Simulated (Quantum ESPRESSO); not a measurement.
# Rb: heat capacity C_V against temperature, fitted and tested on a withheld row

The database entry behind the starting cell lists a temperature near 78 K, so it need not match the best structure at ambient conditions.

System: Rb, 1 Rb in the cell, space group Im-3m. Cell as run: a = 4.654, b = 4.654, c = 4.654 Å, angles 70.5, 109.5, 70.5°, 1 atoms. From the study “Rb (Im-3m): from the cell to the phonon bands”.

Method: DFT LDA, scalar-relativistic, plane waves, PseudoDojo norm-conserving pseudopotentials (Quantum ESPRESSO 7.5). Settings shared by all rows: cutoff 46 Ry, 12×12×12 k-mesh, Marzari-Vanderbilt occupations, smearing width 0.02 Ry, 4×4×4 q-mesh, acoustic sum rule “simple”, DOS mesh 12×12×12. These are harmonic frequencies at zero temperature: anharmonic shifts and linewidths and thermal expansion are left out.

Harmonic thermodynamic functions per atom, summed over the density of states scaled to three modes an atom; melting is ignored.

The table, with one value held back:

```tsv
temperature (K)	heat capacity C_V (J/mol-atom/K)
0	0.00
50	22.89
100	24.40
200	?
300	24.88
400	24.91
500	24.92
600	24.93
700	24.93
800	24.94
900	24.94
1000	24.94
```

Q: What heat capacity C_V should the row at temperature = 200 K hold? Fit a suitable law to the other rows.

**Law.** At high temperature the harmonic heat capacity approaches 3R as C_V = 3R (1 − Θ²/20T² + b/T⁴), a parabola in 1/T², with Θ the second-moment Debye temperature. Only rows above 0.85 × 3R are used. In symbols, C_V = c0 + c1 w + c2 w², w = 10⁴/T², with heat capacity C_V in J/mol-atom/K.

**Fit.** Least squares on 10 rows gives c0 = 24.9446, c1 = -0.55555 and c2 = 0.010477.

```tsv
temperature (K)	w	computed	fit	computed − fit
50	4	22.89	22.890	0.000
100	1	24.40	24.400	0.000
300	0.11111	24.88	24.883	-0.003
400	0.0625	24.91	24.910	0.000
500	0.04	24.92	24.922	-0.002
600	0.027778	24.93	24.929	0.001
700	0.020408	24.93	24.933	-0.003
800	0.015625	24.94	24.936	0.004
900	0.012346	24.94	24.938	0.002
1000	0.01	24.94	24.939	0.001
```

The intercept, 24.94, stands against 3R = 24.94 J/(mol K). From the linear term, Θ = √(−20 × 10⁴ c1 / c0) = 66.7 K.

**Prediction.** At temperature = 200 K, w = 0.25, so the law predicts 24.806 J/mol-atom/K. The computed value is 24.81 J/mol-atom/K, within one unit of its last digit of the prediction. The row lies between fitted rows, so this is an interpolation. The miss is of the size of the rounding of the printed values.

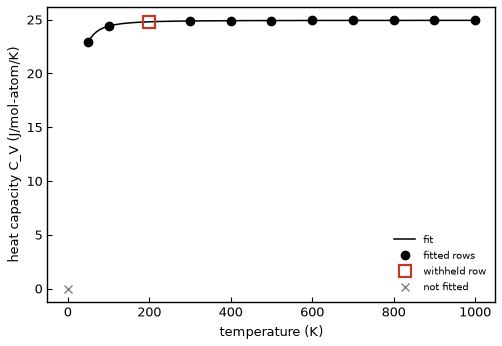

The rows, the fitted law and the withheld row.

Measured cost of this study's runs, whether or not they are used above (LDA, Rb, 1 atom, k-mesh 12×12×12, cutoff 46 Ry), on shared hosts:

| program | run | q-mesh | hardware | wall time |
| --- | --- | --- | --- | --- |
| Quantum ESPRESSO's pw.x | SCF | – | 4 MPI ranks of Arm Neoverse V1 | 7.9 s |
| Quantum ESPRESSO's ph.x | phonons by linear response | 4×4×4 | 4 MPI ranks of Arm Neoverse V1 | 29 min |
| Quantum ESPRESSO's matdyn.x | phonon density of states | 4×4×4 | 1 thread of Arm Neoverse V1 | 0.67 s |

Each time is that of one step. Some steps read the files of earlier runs, which need not all be listed here.

[Host names and launcher messages were left out of these logs when they were recorded.]

[Logs are printed without paths, hosts, clocks, repeated set-up lines and the standing remarks that a program may print on its own settings, such as how far it seeks lower states.]

[Hosts, paths, dates, database ids (printed as entryN), source tags and the programs' standing remarks are cut or masked in the printed files.]
